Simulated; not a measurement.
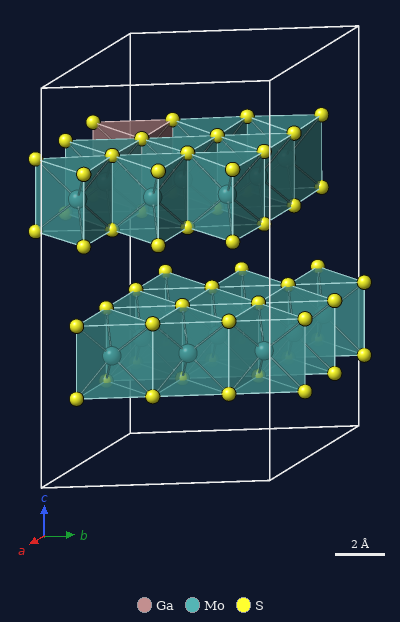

Fig. 1: The structure (polyhedral view of the cell of the calculation, with the vacuum cut short, seen slightly off an axis; polyhedra are completed across the faces of the cell). An atom can appear more than once, as a periodic image.

# Run report: GaMo17S36, single-point calculation (part 1 of 3)

- system: GaMo17S36 (defect cell, 54 atoms in the cell)
- method: DFT PBE, scalar-relativistic, plane waves, PAW, spin-polarised

The structure derives from a Materials Project entry.

## Input file
```yaml
crystal:
  lattice:
    - [9.553624, 0.0, 0.0]
    - [-4.776812, 8.273681, 0.0]
    - [0.0, 0.0, 21.670535]
  atoms:
    - { symbol: Ga, position: [0.2223941496, 0.1109743375, 0.1616226387], spin: 0.2 }
    - { symbol: Mo, position: [0.2204012502, 0.4513088274, 0.1616095462], spin: 0.07 }
    - { symbol: Mo, position: [0.2203636472, 0.7686922521, 0.161593877], spin: 0.07 }
    - { symbol: Mo, position: [0.5647889511, 0.113156838, 0.1615932533], spin: 0.07 }
    - { symbol: Mo, position: [0.5647372019, 0.4514316373, 0.1615968097], spin: 0.07 }
    - { symbol: Mo, position: [0.5557180117, 0.7776664701, 0.1615851578] }
    - { symbol: Mo, position: [0.8820248881, 0.1130172354, 0.1615962122], spin: 0.07 }
    - { symbol: Mo, position: [0.8890723379, 0.4444248086, 0.1616059202] }
    - { symbol: Mo, position: [0.8819791746, 0.7686506431, 0.1615877574], spin: 0.07 }
    - { symbol: Mo, position: [0.1111332696, 0.2221172992, 0.8385684542] }
    - { symbol: Mo, position: [0.1111653458, 0.555471196, 0.8385452376] }
    - { symbol: Mo, position: [0.1111368677, 0.8888048913, 0.8385704729] }
    - { symbol: Mo, position: [0.4444550322, 0.222117122, 0.8385692253] }
    - { symbol: Mo, position: [0.4444591678, 0.5554461871, 0.8385323344] }
    - { symbol: Mo, position: [0.4444624365, 0.8887986821, 0.8385324106] }
    - { symbol: Mo, position: [0.7777814409, 0.2220953931, 0.8385446891] }
    - { symbol: Mo, position: [0.7777800072, 0.5554727536, 0.8385454039] }
    - { symbol: Mo, position: [0.7777972909, 0.8887987633, 0.8385294445] }
    - { symbol: S, position: [0.1063069187, 0.2269909675, 0.2333794794], spin: 0.2 }
    - { symbol: S, position: [0.1090503585, 0.5543708868, 0.2352903708] }
    - { symbol: S, position: [0.1062623029, 0.8787970402, 0.233411305], spin: 0.2 }
    - { symbol: S, position: [0.4545418799, 0.2271099146, 0.2333822024], spin: 0.2 }
    - { symbol: S, position: [0.4438220246, 0.5538823992, 0.2334440204] }
    - { symbol: S, position: [0.443833715, 0.8896791128, 0.233411846] }
    - { symbol: S, position: [0.7790814936, 0.2244427435, 0.2352784497] }
    - { symbol: S, position: [0.7790583112, 0.5543631092, 0.2353222054] }
    - { symbol: S, position: [0.7795192524, 0.8895936654, 0.2334250038] }
    - { symbol: S, position: [0.2222402657, 0.1110136233, 0.910685199] }
    - { symbol: S, position: [0.2222717743, 0.4443568324, 0.9106565512] }
    - { symbol: S, position: [0.2222708602, 0.7776950786, 0.9106575937] }
    - { symbol: S, position: [0.5555606267, 0.110985458, 0.9106592936] }
    - { symbol: S, position: [0.5555602507, 0.4443588896, 0.9106580308] }
    - { symbol: S, position: [0.5555755266, 0.7776812315, 0.9106319097] }
    - { symbol: S, position: [0.8888933956, 0.1109831414, 0.9106561986] }
    - { symbol: S, position: [0.8889068119, 0.4443479978, 0.9106392379] }
    - { symbol: S, position: [0.8888915586, 0.7776994619, 0.9106557892] }
    - { symbol: S, position: [0.106433586, 0.2269488777, 0.0898284942], spin: 0.2 }
    - { symbol: S, position: [0.1090624388, 0.5543428681, 0.0879177224] }
    - { symbol: S, position: [0.1063817616, 0.8789755204, 0.0897874124], spin: 0.2 }
    - { symbol: S, position: [0.4544377302, 0.227080565, 0.089777633], spin: 0.2 }
    - { symbol: S, position: [0.4437664937, 0.553849392, 0.0897757264] }
    - { symbol: S, position: [0.4437855122, 0.8896364246, 0.0897871714] }
    - { symbol: S, position: [0.7790871806, 0.2244519135, 0.0879147207] }
    - { symbol: S, position: [0.7790476467, 0.5543402009, 0.0878734794] }
    - { symbol: S, position: [0.7795357778, 0.8895912161, 0.0897665265] }
    - { symbol: S, position: [0.2222405144, 0.1110111638, 0.7664593586] }
    - { symbol: S, position: [0.2222238011, 0.4443173086, 0.7664401187] }
    - { symbol: S, position: [0.2222220265, 0.7776909552, 0.7664410379] }
    - { symbol: S, position: [0.5555646171, 0.1110314736, 0.7664394798] }
    - { symbol: S, position: [0.5555654131, 0.4443179586, 0.7664403782] }
    - { symbol: S, position: [0.5555688182, 0.7776772655, 0.766424892] }
    - { symbol: S, position: [0.8889366218, 0.1110347041, 0.766438226] }
    - { symbol: S, position: [0.8889105581, 0.4443504918, 0.7664463602] }
    - { symbol: S, position: [0.8889382298, 0.7776921987, 0.7664405221] }
magnetization:
  spin_polarized: true
basis:
  ecutwfc: 420
  fft_grid_basis: typed
kpoints:
  mp_grid: { grid: [3, 3, 1] }
hamiltonian:
  xc: pbe
  pseudopotentials: { kind: paw }
scf:
  occupations: { method: gaussian, width: 0.05 }
output:
  forces: true
  stress: false
  eigenvalues: true
  bader: true
  write_density: true
  volumetric_format: npy
  populations: true
```

Run as:
```bash
dft run input.yaml --threads 8 --pin off --max-ram 16384MiB --backend cpu --events-out ev --progress --plain --runs-dir out
```

## The program's output
```
Engine: dft, aarch64-unknown-linux-gnu
Pseudopotentials: kind: paw
Pseudopotential: Ga, paw, valence charge 13, recommended cutoff 420 eV (normal), Ga.paw
Pseudopotential: Mo, paw, valence charge 14, recommended cutoff 420 eV (normal), Mo.paw
Pseudopotential: S, paw, valence charge 6, recommended cutoff 420 eV (normal), S.paw
Functional definition: PBE
  parameter kappa = 0.804
  parameter beta = 0.06672455060314922
  exchange = pbe_x(kappa = kappa, mu = beta*pi^2/3)
  correlation = pbe_c(beta = beta)
Crystal: 54 atoms, lattice volume = 1712.918 Å³
Basis set: ecut = 420 eV, 33385 PW (Γ), exchange–correlation on 128×128×300 points (8 copies of the dense FFT grid, shifted against one another)
Bands: 289, of which v1, the nominal top of the filled ones, is band 234 counted from 1 (233 counted from 0)
Symmetry: 1 space group operations
Space group: P1 (ITA 1), of the structure as read, at distance tolerance 1.2e-4 Å
Magnetic group: BNS 1.1 (UNI 1), of the structure as read, at distance tolerance 1.2e-4 Å
k-points: 5 of 9 (time reversal used)
Non-local potential: Ga, projectors of the file, l = 0: 2, l = 1: 2, l = 2: 3, l = 3: 1
Non-local potential: Mo, projectors of the file, l = 0: 3, l = 1: 2, l = 2: 2, l = 3: 1
Non-local potential: S, projectors of the file, l = 0: 2, l = 1: 2, l = 2: 2
PAW form: soft (Blöchl's): semilocal exchange-correlation on the pseudo side does not see the compensation charge
PAW one-centre angular grid: Ga, 590 points (default); XC on 64 Gauss nodes
PAW one-centre angular grid: Mo, 590 points (default); XC on 64 Gauss nodes
PAW one-centre angular grid: S, 110 points (default); XC on 64 Gauss nodes
Starting moments: Σ|m| = 1.82 μB on 13 of 54 sites
Initial wavefunctions: pseudopotential atomic-orbital guess
Functional: x = pbe(κ = 0.804, μ = 0.2195149727645171), c = pbe(β = 0.06672455060314922)
SCF iter   1: F=—  HF=-120571.876117 eV  |F-HF|=—  |Δ(HF+E_count)|=         —  Δρ=3.14e-2 (↑3.12e-2 ↓3.14e-2)  dr2=1.01e2  dr2_m=4.15e-2  M=0.438 μB ∫|m|=0.487 μB  β_m=0.30  ethr=3.10e-3  ⟨swp⟩=7.1  Hψ=12770  notcnv=0  defer=2
Mixer restart at iter 1: flushing history
preconditioner: auto → LDOS  [metal: Δε(μ)=0.039 eV  Ē_g=8.637 eV  σ=0.050 eV  W_gap=0.42  n_scr=332 (ndim 8)  ℏωp=16.3 eV  f_vac=0.386  D(μ)=15.31/eV (n_scr^D=50)]
spin=Collinear: LDOS preconditioning applied to the charge; magnetization (m = ρ↑ − ρ↓) channel mixes plain (no charge-response kernel on spin).
SCF iter   2: F=—  HF=-120554.206261 eV  |F-HF|=—  |Δ(HF+E_count)|=    1.77e1  Δρ=1.37e-2 (↑1.34e-2 ↓1.37e-2)  dr2=1.62e1  dr2_m=2.12e-2  M=0.480 μB ∫|m|=0.528 μB  β_m=0.32  ethr=3.10e-3  ⟨swp⟩=3.0  Hψ=5825  notcnv=0  defer=486
SCF iter   3: F=—  HF=-120552.925360 eV  |F-HF|=—  |Δ(HF+E_count)|=    1.28e0  Δρ=9.53e-3 (↑9.43e-3 ↓9.53e-3)  dr2=7.27e0  dr2_m=1.10e-2  M=0.409 μB ∫|m|=0.451 μB  β_m=0.35  ethr=3.10e-3  ⟨swp⟩=2.7  Hψ=4452  notcnv=0  defer=499
SCF iter   4: F=—  HF=-120552.678950 eV  |F-HF|=—  |Δ(HF+E_count)|=   2.46e-1  Δρ=4.64e-3 (↑4.52e-3 ↓4.64e-3)  dr2=9.39e-1  dr2_m=3.36e-3  M=0.468 μB ∫|m|=0.506 μB  β_m=0.50  ethr=1.56e-3  ⟨swp⟩=2.0  Hψ=3719  notcnv=0  defer=499
SCF iter   5: F=—  HF=-120552.862113 eV  |F-HF|=—  |Δ(HF+E_count)|=   1.83e-1  Δρ=1.59e-3 (↑1.45e-3 ↓1.59e-3)  dr2=3.03e-1  dr2_m=7.60e-4  M=0.547 μB ∫|m|=0.590 μB  β_m=0.51  ethr=2.01e-4  ⟨swp⟩=3.1  Hψ=4697  notcnv=0  defer=496
SCF iter   6: F=—  HF=-120552.876912 eV  |F-HF|=—  |Δ(HF+E_count)|=   1.48e-2  Δρ=5.96e-4 (↑4.85e-4 ↓5.96e-4)  dr2=5.01e-2  dr2_m=5.56e-4  M=0.607 μB ∫|m|=0.659 μB  β_m=0.57  ethr=6.50e-5  ⟨swp⟩=2.0  Hψ=3775  notcnv=0  defer=496
SCF iter   7: F=—  HF=-120552.882662 eV  |F-HF|=—  |Δ(HF+E_count)|=   5.75e-3  Δρ=2.84e-4 (↑2.84e-4 ↓2.82e-4)  dr2=1.09e-2  dr2_m=4.86e-4  M=0.663 μB ∫|m|=0.729 μB  β_m=0.67  ethr=1.07e-5  ⟨swp⟩=2.0  Hψ=4527  notcnv=0  defer=496
SCF iter   8: F=—  HF=-120552.883770 eV  |F-HF|=—  |Δ(HF+E_count)|=   1.11e-3  Δρ=3.07e-4 (↑3.07e-4 ↓2.86e-4)  dr2=2.34e-2  dr2_m=1.43e-4  M=0.709 μB ∫|m|=0.789 μB  β_m=0.51  ethr=2.34e-6  ⟨swp⟩=2.0  Hψ=4322  notcnv=0  defer=496
SCF iter   9: F=—  HF=-120552.881946 eV  |F-HF|=—  |Δ(HF+E_count)|=   1.82e-3  Δρ=1.72e-4 (↑1.72e-4 ↓1.36e-4)  dr2=6.62e-3  dr2_m=9.58e-5  M=0.716 μB ∫|m|=0.797 μB  β_m=0.47  ethr=2.34e-6  ⟨swp⟩=2.0  Hψ=4110  notcnv=0  defer=496
SCF iter  10: F=—  HF=-120552.880968 eV  |F-HF|=—  |Δ(HF+E_count)|=   9.78e-4  Δρ=1.07e-4 (↑1.07e-4 ↓7.67e-5)  dr2=2.33e-3  dr2_m=1.47e-5  M=0.731 μB ∫|m|=0.821 μB  β_m=0.53  ethr=1.42e-6  ⟨swp⟩=2.0  Hψ=3570  notcnv=0  defer=496
SCF iter  11: F=—  HF=-120552.880587 eV  |F-HF|=—  |Δ(HF+E_count)|=   3.81e-4  Δρ=7.22e-5 (↑5.23e-5 ↓7.22e-5)  dr2=6.37e-4  dr2_m=7.71e-6  M=0.744 μB ∫|m|=0.843 μB  β_m=0.55  ethr=4.99e-7  ⟨swp⟩=2.0  Hψ=4256  notcnv=0  defer=496
SCF iter  12: F=—  HF=-120552.880664 eV  |F-HF|=—  |Δ(HF+E_count)|=   7.68e-5  Δρ=5.95e-5 (↑4.98e-5 ↓5.95e-5)  dr2=8.91e-4  dr2_m=1.08e-5  M=0.745 μB ∫|m|=0.847 μB  β_m=0.44  ethr=1.36e-7  ⟨swp⟩=2.1  Hψ=4349  notcnv=0  defer=496
SCF iter  13: F=—  HF=-120552.880587 eV  |F-HF|=—  |Δ(HF+E_count)|=   7.61e-5  Δρ=4.04e-5 (↑3.02e-5 ↓4.04e-5)  dr2=1.13e-4  dr2_m=1.23e-5  M=0.746 μB ∫|m|=0.847 μB  β_m=0.44  ethr=1.36e-7  ⟨swp⟩=2.0  Hψ=3805  notcnv=0  defer=496
SCF iter  14: F=—  HF=-120552.880590 eV  |F-HF|=—  |Δ(HF+E_count)|=   2.79e-6  Δρ=2.85e-5 (↑2.22e-5 ↓2.85e-5)  dr2=6.33e-5  dr2_m=6.58e-6  M=0.744 μB ∫|m|=0.845 μB  β_m=0.40  ethr=2.42e-8  ⟨swp⟩=2.6  Hψ=4239  notcnv=0  defer=496
SCF iter  15: F=—  HF=-120552.880581 eV  |F-HF|=—  |Δ(HF+E_count)|=   9.55e-6  Δρ=1.84e-5 (↑1.84e-5 ↓1.56e-5)  dr2=3.13e-5  dr2_m=2.24e-6  M=0.742 μB ∫|m|=0.842 μB  β_m=0.36  ethr=1.36e-8  ⟨swp⟩=2.0  Hψ=4039  notcnv=0  defer=496
SCF iter  16: F=—  HF=-120552.880581 eV  |F-HF|=—  |Δ(HF+E_count)|=   5.94e-8  Δρ=1.19e-5 (↑1.19e-5 ↓9.17e-6)  dr2=6.01e-6  dr2_m=8.90e-7  M=0.741 μB ∫|m|=0.840 μB  β_m=0.42  ethr=6.70e-9  ⟨swp⟩=2.0  Hψ=4216  notcnv=0  defer=496
SCF iter  17: F=—  HF=-120552.880584 eV  |F-HF|=—  |Δ(HF+E_count)|=   3.21e-6  Δρ=7.09e-6 (↑7.09e-6 ↓5.45e-6)  dr2=4.33e-6  dr2_m=1.80e-7  M=0.740 μB ∫|m|=0.838 μB  β_m=0.40  ethr=1.29e-9  ⟨swp⟩=2.0  Hψ=5090  notcnv=0  defer=496
SCF iter  18: F=—  HF=-120552.880585 eV  |F-HF|=—  |Δ(HF+E_count)|=   7.11e-7  Δρ=6.19e-6 (↑6.19e-6 ↓5.10e-6)  dr2=4.88e-6  dr2_m=8.72e-8  M=0.740 μB ∫|m|=0.838 μB  β_m=0.33  ethr=9.26e-10  ⟨swp⟩=2.0  Hψ=4067  notcnv=0  defer=496
SCF iter  19: F=—  HF=-120552.880585 eV  |F-HF|=—  |Δ(HF+E_count)|=   6.81e-7  Δρ=2.44e-6 (↑2.44e-6 ↓1.94e-6)  dr2=4.54e-7  dr2_m=2.54e-8  M=0.740 μB ∫|m|=0.837 μB  β_m=0.39  ethr=9.26e-10  ⟨swp⟩=2.0  Hψ=3497  notcnv=0  defer=496
SCF iter  20: F=—  HF=-120552.880585 eV  |F-HF|=—  |Δ(HF+E_count)|=   1.75e-7  Δρ=1.29e-6 (↑1.29e-6 ↓1.20e-6)  dr2=1.37e-7  dr2_m=1.31e-8  M=0.740 μB ∫|m|=0.837 μB  β_m=0.47  ethr=9.73e-11  ⟨swp⟩=2.0  Hψ=4458  notcnv=0  defer=496
SCF iter  21: F=—  HF=-120552.880585 eV  |F-HF|=—  |Δ(HF+E_count)|=   3.09e-8  Δρ=1.09e-6 (↑1.09e-6 ↓1.07e-6)  dr2=1.17e-7  dr2_m=9.24e-9  M=0.739 μB ∫|m|=0.837 μB  β_m=0.47  ethr=2.93e-11  ⟨swp⟩=2.0  Hψ=4194  notcnv=0  defer=496
SCF iter  22: F=—  HF=-120552.880585 eV  |F-HF|=—  |Δ(HF+E_count)|=   7.54e-9  Δρ=8.86e-7 (↑8.86e-7 ↓7.66e-7)  dr2=4.36e-8  dr2_m=7.06e-9  M=0.739 μB ∫|m|=0.837 μB  β_m=0.50  ethr=2.50e-11  ⟨swp⟩=2.0  Hψ=3881  notcnv=0  defer=496
SCF iter  23: F=—  HF=-120552.880585 eV  |F-HF|=—  |Δ(HF+E_count)|=   1.86e-8  Δρ=7.69e-7 (↑7.69e-7 ↓7.33e-7)  dr2=6.28e-8  dr2_m=4.77e-9  M=0.740 μB ∫|m|=0.837 μB  β_m=0.40  ethr=9.34e-12  ⟨swp⟩=2.2  Hψ=4824  notcnv=0  defer=496
SCF iter  24: F=—  HF=-120552.880585 eV  |F-HF|=—  |Δ(HF+E_count)|=   2.87e-9  Δρ=5.63e-7 (↑5.63e-7 ↓5.21e-7)  dr2=2.17e-8  dr2_m=3.43e-9  M=0.740 μB ∫|m|=0.837 μB  β_m=0.36  ethr=9.34e-12  ⟨swp⟩=2.0  Hψ=4005  notcnv=0  defer=496
SCF iter  25: F=—  HF=-120552.880585 eV  |F-HF|=—  |Δ(HF+E_count)|=  5.38e-10  Δρ=3.60e-7 (↑3.60e-7 ↓3.57e-7)  dr2=7.49e-9  dr2_m=1.03e-9  M=0.740 μB ∫|m|=0.837 μB  β_m=0.43  ethr=4.65e-12  ⟨swp⟩=11.0  Hψ=14907  notcnv=0
SCF iter  26: F=—  HF=-120552.880585 eV  |F-HF|=—  |Δ(HF+E_count)|=   3.36e-9  Δρ=2.68e-7 (↑2.53e-7 ↓2.68e-7)  dr2=3.88e-9  dr2_m=6.19e-10  M=0.740 μB ∫|m|=0.837 μB  β_m=0.56  ethr=1.60e-12  ⟨swp⟩=2.9  Hψ=5475  notcnv=0
SCF iter  27: F=-120552.880585 eV  HF=-120552.880585 eV  |F-HF|=1.08e-8  |Δ(HF+E_count)|=   4.19e-9  Δρ=2.62e-7 (↑2.62e-7 ↓2.29e-7)  dr2=1.22e-8  dr2_m=2.33e-10  M=0.740 μB ∫|m|=0.837 μB  ethr=1.00e-12  ⟨swp⟩=3.0  Hψ=7256  notcnv=0
SCF 1 converged in 27 iterations: F = -120552.880585 eV  dr2 = 1.22e-8
  greatest PAW one-centre occupation: 0.998 electrons in one spin orbital (limit 2), on the Mo atom at site 3 (counted from 0), in its partial waves of l = 0
```

Timing: the run behind this (54 atoms in its input) took 7.2 min (wall time) on 8 threads of Arm Neoverse V2, with a peak memory of 11 GiB. The host was shared, and the program was a development build.
